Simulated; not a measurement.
# LiF: does the functional matter for S of holes?

Griceite (LiF) in the cubic space group Fm3̄m, with a = 4.028 Å. The same cell, computed in Quantum ESPRESSO with LDA, PBE and PBEsol; rigid bands, constant relaxation time.

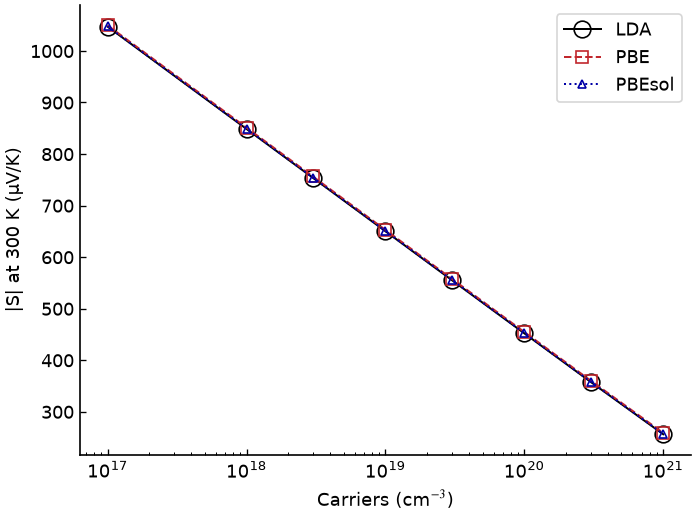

| functional | gap (eV) | |S| at 10²⁰ cm⁻³ (µV/K) |
| --- | --- | --- |
| LDA | 8.86 | 452 |
| PBE | 9.11 | 455 |
| PBEsol | 8.94 | 452 |

The gap ranges from 8.86 to 9.11 eV, but |S| of holes at 10²⁰ cm⁻³ differs by only 2 µV/K: with one kind of carrier S depends on the shape of its own band edge, not on the gap. A crystal with so wide a gap can hardly be doped like this; the curves show what its bands alone would give.

Wall times in the study that this comes from, which may hold more runs than are used here (Quantum ESPRESSO's pw.x, LiF, 2 atoms, cutoff 84 Ry), all on 8 MPI ranks of Arm Neoverse V2, shared host:

| run | level | k-mesh | dense mesh | runs | wall time |
| --- | --- | --- | --- | --- | --- |
| SCF | LDA | 8×8×8 | – | 1 | 1.1 s |
| SCF | LDA | 10×10×10 | – | 1 | 1.4 s |
| states at fixed density | LDA | 24×24×24 | 24×24×24 | 1 | 4.6 s |
| bands at fixed density | LDA | – | – | 3 | 0.91 to 1.6 s each |
| SCF | PBE | 10×10×10 | – | 1 | 1.4 s |
| states at fixed density | PBE | 24×24×24 | 24×24×24 | 1 | 4.6 s |
| bands at fixed density | PBE | – | – | 3 | 0.92 to 1.6 s each |
| SCF | PBEsol | 10×10×10 | – | 1 | 1.4 s |
| states at fixed density | PBEsol | 24×24×24 | 24×24×24 | 1 | 4.6 s |
| bands at fixed density | PBEsol | – | – | 3 | 0.92 to 1.6 s each |

Each time is that of one step. Some steps read the files of earlier runs, which need not all be listed here.

[This study's Quantum ESPRESSO runs used version 7.5.]
